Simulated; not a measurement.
# TlCl: doping and the phonons, part 2 of 3

Does heavy doping soften TlCl? The cell was relaxed beforehand at this level; its volume lies 10.9 % under that of the starting entry.

DFT LDA, scalar-relativistic, plane waves, PAW.

So far, highest frequency (cm⁻¹): step 4 (phonons, charge -0.2 e/cell) 143. Also lowest on path (cm⁻¹): step 4 -16.2. The relaxed cell has a = 6.197 Å (conventional setting).

### Step 5. Self-consistent run, charge -0.08 e/cell

input.yaml

```yaml
crystal:
  lattice:
    - [0.0, 3.0984315571, 3.0984315571]
    - [3.0984315571, 0.0, 3.0984315571]
    - [3.0984315571, 3.0984315571, 0.0]
  atoms:
    - { symbol: Tl, position: [0.0, 0.0, 0.0] }
    - { symbol: Cl, position: [0.5, 0.5, 0.5] }
total_charge: -0.08
kpoints:
  mp_grid: { grid: [10, 10, 10] }
hamiltonian:
  xc: lda
scf:
  occupations: { method: fermi_dirac, width: 0.1 }
  n_extra_bands: 8
output:
  forces: true
  stress: true
  eigenvalues: true
  populations: true
```

Command:

```
> dft run input.yaml --threads 4 --pin off --max-ram 8192MiB --backend cpu --events-out ev --progress --plain --runs-dir out
```

Numbers of over 12 decimals in the logs are rounded to 6 here.

The log of the run:

```text
[...]
Crystal: 2 atoms, lattice volume = 59.492 Å³
Basis set: ecut = 420 eV, 1211 PW (Γ)
Bands: 19, of which v1, the nominal top of the filled ones, is band 10 counted from 1 (9 counted from 0)
Symmetry: 48 space group operations
[...]
k-points: 47 of 1000
[...]
k-point 1: bands = [... 6 lower, 0.2152, 2.4546, 2.4546, 2.7073, 10.8510, 11.4076, 11.4076, 13.2135, ... 5 higher]
  k-point 2: bands = [... 6 lower, -0.2197, 2.5156, 2.5156, 3.2993, 9.3555, 10.5867, 10.5867, 13.0724, ... 5 higher]
  k-point 46: bands = [... 6 lower, 0.1427, 1.2130, 1.5134, 3.5348, 9.1229, 9.6370, 9.7116, 13.5770, ... 5 higher]
--- Löwdin populations: 2 sites ---
  site symbol       q [e]
     0     Tl     12.8266
     1     Cl      7.2223
  spilling = 0.001550 (of n_electrons = 20.080000)
[key lines of the parts left out:]
SCF converged after 7 iterations
Free energy (F): -12191.855298 eV
Fermi energy:    7.025149 eV
P = ⅓ Tr σ = -0.1038 GPa (-1.038 kbar)
```

Run time: 0.9 s. Hardware: 4 threads of Arm Neoverse V2, shared host; peak memory 0.34 GiB.

### Step 6. Phonons, charge -0.08 e/cell

input.yaml, the sections that differ from step 5:

```yaml
output:
  eigenvalues: true
phonons:
  method: dfpt
  qmesh: [2, 2, 2]
  temperatures: { t_max: 1000, t_step: 50 }
  qpath:
    path:
      - [[0.0, 0.0, 0.0], [0.5, 0.0, 0.5], [0.625, 0.25, 0.625]]
      - [[0.375, 0.375, 0.75], [0.0, 0.0, 0.0], [0.5, 0.5, 0.5], [0.5, 0.25, 0.75], [0.5, 0.0, 0.5]]
    npoints: 10
# crystal, total_charge, kpoints, hamiltonian, scf: as in step 5
```

The log of the run:

```text
[...]
Crystal: 2 atoms, lattice volume = 59.492 Å³
Basis set: ecut = 420 eV, 1211 PW (Γ), exchange–correlation on 60×60×60 points (8 copies of the dense FFT grid, shifted against one another)
Bands: 19, of which v1, the nominal top of the filled ones, is band 10 counted from 1 (9 counted from 0)
Symmetry: 48 space group operations
k-points: 47 of 1000
[...]
Γ frequencies (cm⁻¹): 0.00 0.00 0.00 95.83 95.83 95.83
--- Phonons (arbitrary-q DFPT): 3 irreducible q on the 2×2×2 mesh ---
[...]
interpolated dispersion: 62 rows × 6 modes
[...]
zero-point energy: 0.028455 eV/cell   skipped modes (ω ≤ 0): 3   left out of the sums: 8.57e-5 of the cell's modes: C_V's classical limit lies that fraction below 3 k_B per atom; for a crystal, a wire or a layer, F and S can be off by more, and a phonons.interpolated_qmesh denser along its periods is the remedy for the sampling
[key lines of the parts left out:]
SCF converged after 10 iterations
Free energy (F): -12191.855299 eV
Fermi energy:    7.025095 eV
```

It took 22 s on 4 threads; peak memory 0.84 GiB.

### Step 7. Ground state, charge -0.02 e/cell

input.yaml, the sections that differ from step 6:

```yaml
total_charge: -0.02
output:
  forces: true
  stress: true
  eigenvalues: true
  populations: true
# crystal, kpoints, hamiltonian, scf: as in step 6
# phonons: removed
```

The log of the run:

```text
[...]
Crystal: 2 atoms, lattice volume = 59.492 Å³
Basis set: ecut = 420 eV, 1211 PW (Γ)
Bands: 19, of which v1, the nominal top of the filled ones, is band 10 counted from 1 (9 counted from 0)
Symmetry: 48 space group operations
[...]
k-points: 47 of 1000
[...]
k-point 1: bands = [... 6 lower, 0.2327, 2.4769, 2.4769, 2.7288, 10.8752, 11.4279, 11.4279, 13.2518, ... 5 higher]
  k-point 2: bands = [... 6 lower, -0.2013, 2.5379, 2.5379, 3.3196, 9.3829, 10.6084, 10.6084, 13.1141, ... 5 higher]
  k-point 46: bands = [... 6 lower, 0.1586, 1.2383, 1.5379, 3.5531, 9.1465, 9.6677, 9.7437, 13.6089, ... 5 higher]
--- Löwdin populations: 2 sites ---
  site symbol       q [e]
     0     Tl     12.7769
     1     Cl      7.2144
  spilling = 0.001435 (of n_electrons = 20.020000)
[key lines of the parts left out:]
SCF converged after 6 iterations
Free energy (F): -12192.271229 eV
Fermi energy:    6.804665 eV
P = ⅓ Tr σ = -0.0383 GPa (-0.383 kbar)
```

Run time: 0.88 s. Hardware: 4 threads; peak memory 0.34 GiB; 2.5 s of CPU time.

### Step 8. Phonons, charge -0.02 e/cell

input.yaml, the sections that differ from step 7:

```yaml
output:
  eigenvalues: true
phonons:
  method: dfpt
  qmesh: [2, 2, 2]
  temperatures: { t_max: 1000, t_step: 50 }
  qpath:
    path:
      - [[0.0, 0.0, 0.0], [0.5, 0.0, 0.5], [0.625, 0.25, 0.625]]
      - [[0.375, 0.375, 0.75], [0.0, 0.0, 0.0], [0.5, 0.5, 0.5], [0.5, 0.25, 0.75], [0.5, 0.0, 0.5]]
    npoints: 10
# crystal, total_charge, kpoints, hamiltonian, scf: as in step 7
```

The log of the run:

```text
[...]
Crystal: 2 atoms, lattice volume = 59.492 Å³
Basis set: ecut = 420 eV, 1211 PW (Γ), exchange–correlation on 60×60×60 points (8 copies of the dense FFT grid, shifted against one another)
Bands: 19, of which v1, the nominal top of the filled ones, is band 10 counted from 1 (9 counted from 0)
Symmetry: 48 space group operations
k-points: 47 of 1000
[...]
k-point 46: bands = [... 6 lower, 0.1586, 1.2383, 1.5378, 3.5530, 9.1465, 9.6676, 9.7436, 13.6089, ... 5 higher]
[...]
ASR residual: 3.942e-5 → 0.000e0 eV/Å²; symmetrization residual: 2.150e-6 eV/Å²
  ASR residual per site (eV/Å²): 2.94e-5 3.94e-5
  Γ frequencies (cm⁻¹): 0.00 0.00 0.00 91.27 91.27 91.27
--- Phonons (arbitrary-q DFPT): 3 irreducible q on the 2×2×2 mesh ---
[...]
interpolated dispersion: 62 rows × 6 modes
[...]
[key lines of the parts left out:]
SCF converged after 8 iterations
Free energy (F): -12192.271230 eV
Fermi energy:    6.804614 eV
```

Wall time 22 s (4 threads); peak memory 0.84 GiB.

### Step 9. Self-consistent run, charge 0 e/cell

input.yaml, the sections that differ from step 8:

```yaml
output:
  forces: true
  stress: true
  eigenvalues: true
  populations: true
# crystal, kpoints, hamiltonian, scf: as in step 8
# total_charge: removed
# phonons: removed
```

The log of the run:

```text
[...]
Crystal: 2 atoms, lattice volume = 59.492 Å³
Basis set: ecut = 420 eV, 1211 PW (Γ)
Bands: 18, of which v1, the nominal top of the filled ones, is band 10 counted from 1 (9 counted from 0)
Symmetry: 48 space group operations
[...]
k-points: 47 of 1000
[...]
k-point 1: bands = [... 6 lower, 0.2388, 2.4847, 2.4847, 2.7363, 10.8835, 11.4349, 11.4349, 13.2649, ... 4 higher]
  k-point 2: bands = [... 6 lower, -0.1949, 2.5458, 2.5458, 3.3268, 9.3923, 10.6158, 10.6158, 13.1285, ... 4 higher]
  k-point 46: bands = [... 6 lower, 0.1642, 1.2471, 1.5464, 3.5595, 9.1546, 9.6783, 9.7547, 13.6199, ... 4 higher]
--- Löwdin populations: 2 sites ---
  site symbol       q [e]
     0     Tl     12.7602
     1     Cl      7.2119
  spilling = 0.001397 (of n_electrons = 20.000000)
[key lines of the parts left out:]
SCF converged after 6 iterations
Free energy (F): -12192.404529 eV
Fermi energy:    5.797455 eV
P = ⅓ Tr σ = -0.0034 GPa (-0.034 kbar)
```

Run time: 0.72 s. Hardware: 4 threads; peak memory 0.34 GiB.

At this level the gap is 1.73 eV on the k-mesh of the self-consistent run, which can miss the band edges.

### Step 10. Phonons, charge 0 e/cell

input.yaml, the sections that differ from step 9:

```yaml
output:
  eigenvalues: true
phonons:
  method: dfpt
  qmesh: [2, 2, 2]
  temperatures: { t_max: 1000, t_step: 50 }
  qpath:
    path:
      - [[0.0, 0.0, 0.0], [0.5, 0.0, 0.5], [0.625, 0.25, 0.625]]
      - [[0.375, 0.375, 0.75], [0.0, 0.0, 0.0], [0.5, 0.5, 0.5], [0.5, 0.25, 0.75], [0.5, 0.0, 0.5]]
    npoints: 10
# crystal, kpoints, hamiltonian, scf: as in step 9
```

The log of the run:

```text
[...]
Crystal: 2 atoms, lattice volume = 59.492 Å³
Basis set: ecut = 420 eV, 1211 PW (Γ), exchange–correlation on 60×60×60 points (8 copies of the dense FFT grid, shifted against one another)
Bands: 18, of which v1, the nominal top of the filled ones, is band 10 counted from 1 (9 counted from 0)
Symmetry: 48 space group operations
k-points: 47 of 1000
[...]
optical modes at Γ + LO–TO along q̂ = [0.0000, 1.0000, 0.0000]:
      ω (cm⁻¹)  modes    IR ((D/Å)²/amu)
         89.40      2             5.6761
        166.37      1             2.8380
  optical modes at Γ + LO–TO along q̂ = [0.0000, 0.0000, 1.0000]:
      ω (cm⁻¹)  modes    IR ((D/Å)²/amu)
         89.40      2             5.6761
        166.37      1             2.8380
--- Phonons (arbitrary-q DFPT): 3 irreducible q on the 2×2×2 mesh ---
[...]
interpolated dispersion: 63 rows × 6 modes
[...]
[key lines of the parts left out:]
SCF converged after 8 iterations
Free energy (F): -12192.404530 eV
Fermi energy:    5.797425 eV
```

Elapsed: 35 s, on 4 threads; peak memory 0.83 GiB.

### Step 11. Ground state, charge 0.02 e/cell

input.yaml, the sections that differ from step 10:

```yaml
total_charge: 0.02
output:
  forces: true
  stress: true
  eigenvalues: true
  populations: true
# crystal, kpoints, hamiltonian, scf: as in step 10
# phonons: removed
```

The log of the run:

```text
[...]
Crystal: 2 atoms, lattice volume = 59.492 Å³
Basis set: ecut = 420 eV, 1211 PW (Γ)
Bands: 18, of which v1, the nominal top of the filled ones, is band 10 counted from 1 (9 counted from 0)
Symmetry: 48 space group operations
[...]
k-points: 47 of 1000
[...]
k-point 1: bands = [... 6 lower, 0.2383, 2.4739, 2.4739, 2.7265, 10.8874, 11.4377, 11.4377, 13.2724, ... 4 higher]
  k-point 2: bands = [... 6 lower, -0.1961, 2.5348, 2.5348, 3.3180, 9.3968, 10.6189, 10.6189, 13.1372, ... 4 higher]
  k-point 46: bands = [... 6 lower, 0.1628, 1.2414, 1.5394, 3.5505, 9.1581, 9.6788, 9.7570, 13.6252, ... 4 higher]
--- Löwdin populations: 2 sites ---
  site symbol       q [e]
     0     Tl     12.7487
     1     Cl      7.2037
  spilling = 0.001382 (of n_electrons = 19.980000)
[key lines of the parts left out:]
SCF converged after 6 iterations
Free energy (F): -12192.503499 eV
Fermi energy:    4.818431 eV
P = ⅓ Tr σ = -0.1529 GPa (-1.529 kbar)
```

Elapsed: 0.83 s, on 4 threads; peak memory 0.34 GiB.

### Step 12. Phonons, charge 0.02 e/cell

input.yaml, the sections that differ from step 11:

```yaml
output:
  eigenvalues: true
phonons:
  method: dfpt
  qmesh: [2, 2, 2]
  temperatures: { t_max: 1000, t_step: 50 }
  qpath:
    path:
      - [[0.0, 0.0, 0.0], [0.5, 0.0, 0.5], [0.625, 0.25, 0.625]]
      - [[0.375, 0.375, 0.75], [0.0, 0.0, 0.0], [0.5, 0.5, 0.5], [0.5, 0.25, 0.75], [0.5, 0.0, 0.5]]
    npoints: 10
# crystal, total_charge, kpoints, hamiltonian, scf: as in step 11
```

The log of the run:

```text
[...]
Crystal: 2 atoms, lattice volume = 59.492 Å³
Basis set: ecut = 420 eV, 1211 PW (Γ), exchange–correlation on 60×60×60 points (8 copies of the dense FFT grid, shifted against one another)
Bands: 18, of which v1, the nominal top of the filled ones, is band 10 counted from 1 (9 counted from 0)
Symmetry: 48 space group operations
k-points: 47 of 1000
[...]
k-point 46: bands = [... 6 lower, 0.1628, 1.2414, 1.5394, 3.5505, 9.1581, 9.6788, 9.7570, 13.6251, ... 4 higher]
[...]
ASR residual: 7.817e-5 → 0.000e0 eV/Å²; symmetrization residual: 9.181e-7 eV/Å²
  ASR residual per site (eV/Å²): 3.70e-5 7.82e-5
  Γ frequencies (cm⁻¹): 0.00 0.00 0.00 89.56 89.56 89.56
--- Phonons (arbitrary-q DFPT): 3 irreducible q on the 2×2×2 mesh ---
[...]
interpolated dispersion: 62 rows × 6 modes
[...]
[key lines of the parts left out:]
SCF converged after 8 iterations
Free energy (F): -12192.503500 eV
Fermi energy:    4.818427 eV
```

The job ended after 21 s (4 threads; peak memory 0.81 GiB; 80 s of CPU time).

No LO-TO term. Phonon branches along the path, in cm⁻¹:

| point | branch 1 | branch 2 | branch 3 | branch 4 | branch 5 | branch 6 |
| --- | --- | --- | --- | --- | --- | --- |
| Γ | 0 | 0 | 0 | 90 | 90 | 90 |
| X | 16 | 16 | 18 | 71 | 82 | 82 |
| U | 32 | 42 | 48 | 93 | 96 | 109 |
| jump to K | 32 | 42 | 48 | 93 | 96 | 109 |
| Γ | 0 | 0 | 0 | 90 | 90 | 90 |
| L | 38 | 38 | 71 | 128 | 128 | 161 |
| W | 40 | 40 | 45 | 98 | 98 | 100 |
| X | 16 | 16 | 18 | 71 | 82 | 82 |

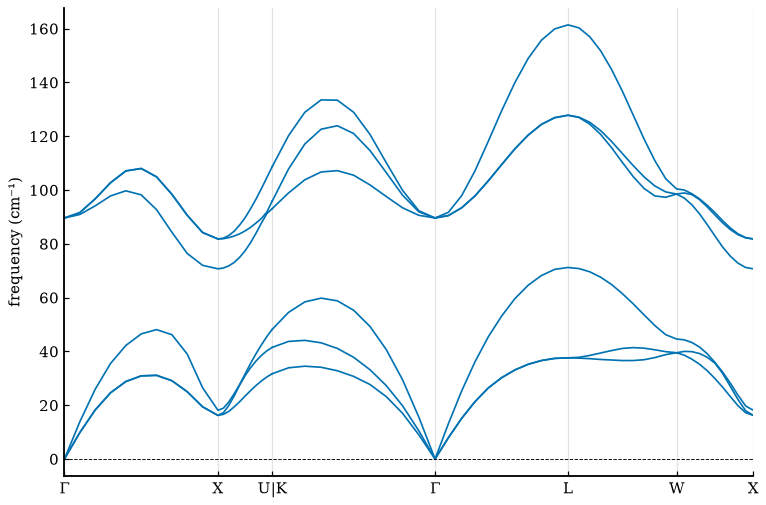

Phonon branches along the path.

Between step 4 and this run (charge 0.02 e/cell) the value for the highest frequency moves from 143 cm⁻¹ to 161 cm⁻¹ (+13 %).

### Step 13. Self-consistent run, charge 0.08 e/cell

input.yaml, the sections that differ from step 12:

```yaml
total_charge: 0.08
output:
  forces: true
  stress: true
  eigenvalues: true
  populations: true
# crystal, kpoints, hamiltonian, scf: as in step 12
# phonons: removed
```

The log of the run:

```text
[...]
Crystal: 2 atoms, lattice volume = 59.492 Å³
Basis set: ecut = 420 eV, 1211 PW (Γ)
Bands: 18, of which v1, the nominal top of the filled ones, is band 10 counted from 1 (9 counted from 0)
Symmetry: 48 space group operations
[...]
k-points: 47 of 1000
[...]
k-point 1: bands = [... 6 lower, 0.2372, 2.4420, 2.4420, 2.6975, 10.8992, 11.4466, 11.4466, 13.2953, ... 4 higher]
  k-point 2: bands = [... 6 lower, -0.1993, 2.5027, 2.5027, 3.2923, 9.4105, 10.6286, 10.6286, 13.1638, ... 4 higher]
  k-point 46: bands = [... 6 lower, 0.1592, 1.2246, 1.5191, 3.5241, 9.1689, 9.6810, 9.7645, 13.6413, ... 4 higher]
--- Löwdin populations: 2 sites ---
  site symbol       q [e]
     0     Tl     12.7141
     1     Cl      7.1792
  spilling = 0.001338 (of n_electrons = 19.920000)
[key lines of the parts left out:]
SCF converged after 6 iterations
Free energy (F): -12192.784275 eV
Fermi energy:    4.577344 eV
P = ⅓ Tr σ = -0.5558 GPa (-5.558 kbar)
```

Wall time 0.87 s (4 threads); peak memory 0.34 GiB; 2.5 s of CPU time.

### Step 14. Phonons, charge 0.08 e/cell

input.yaml, the sections that differ from step 13:

```yaml
output:
  eigenvalues: true
phonons:
  method: dfpt
  qmesh: [2, 2, 2]
  temperatures: { t_max: 1000, t_step: 50 }
  qpath:
    path:
      - [[0.0, 0.0, 0.0], [0.5, 0.0, 0.5], [0.625, 0.25, 0.625]]
      - [[0.375, 0.375, 0.75], [0.0, 0.0, 0.0], [0.5, 0.5, 0.5], [0.5, 0.25, 0.75], [0.5, 0.0, 0.5]]
    npoints: 10
# crystal, total_charge, kpoints, hamiltonian, scf: as in step 13
```

The log of the run:

```text
[...]
Crystal: 2 atoms, lattice volume = 59.492 Å³
Basis set: ecut = 420 eV, 1211 PW (Γ), exchange–correlation on 60×60×60 points (8 copies of the dense FFT grid, shifted against one another)
Bands: 18, of which v1, the nominal top of the filled ones, is band 10 counted from 1 (9 counted from 0)
Symmetry: 48 space group operations
k-points: 47 of 1000
[...]
k-point 46: bands = [... 6 lower, 0.1592, 1.2245, 1.5190, 3.5240, 9.1689, 9.6808, 9.7644, 13.6412, ... 4 higher]
[...]
ASR residual: 1.707e-5 → 0.000e0 eV/Å²; symmetrization residual: 7.382e-7 eV/Å²
  ASR residual per site (eV/Å²): 6.45e-6 1.71e-5
  Γ frequencies (cm⁻¹): 0.00 0.00 0.00 88.92 88.92 88.92
--- Phonons (arbitrary-q DFPT): 3 irreducible q on the 2×2×2 mesh ---
[...]
interpolated dispersion: 62 rows × 6 modes
[...]
[key lines of the parts left out:]
SCF converged after 9 iterations
Free energy (F): -12192.784276 eV
Fermi energy:    4.577298 eV
```

The job ended after 21 s (4 threads; peak memory 0.81 GiB).

(Part 2 of 3 ends here.)

[Launcher and loader lines and one remark on files are left out of these logs.]

[Logs are printed without paths, hosts, clocks, repeated set-up lines and the standing remarks that a program may print on its own settings, such as how far it seeks lower states.]

[Hosts, paths, dates, database ids (printed as entryN), source tags and the programs' standing remarks are cut or masked in the printed files.]
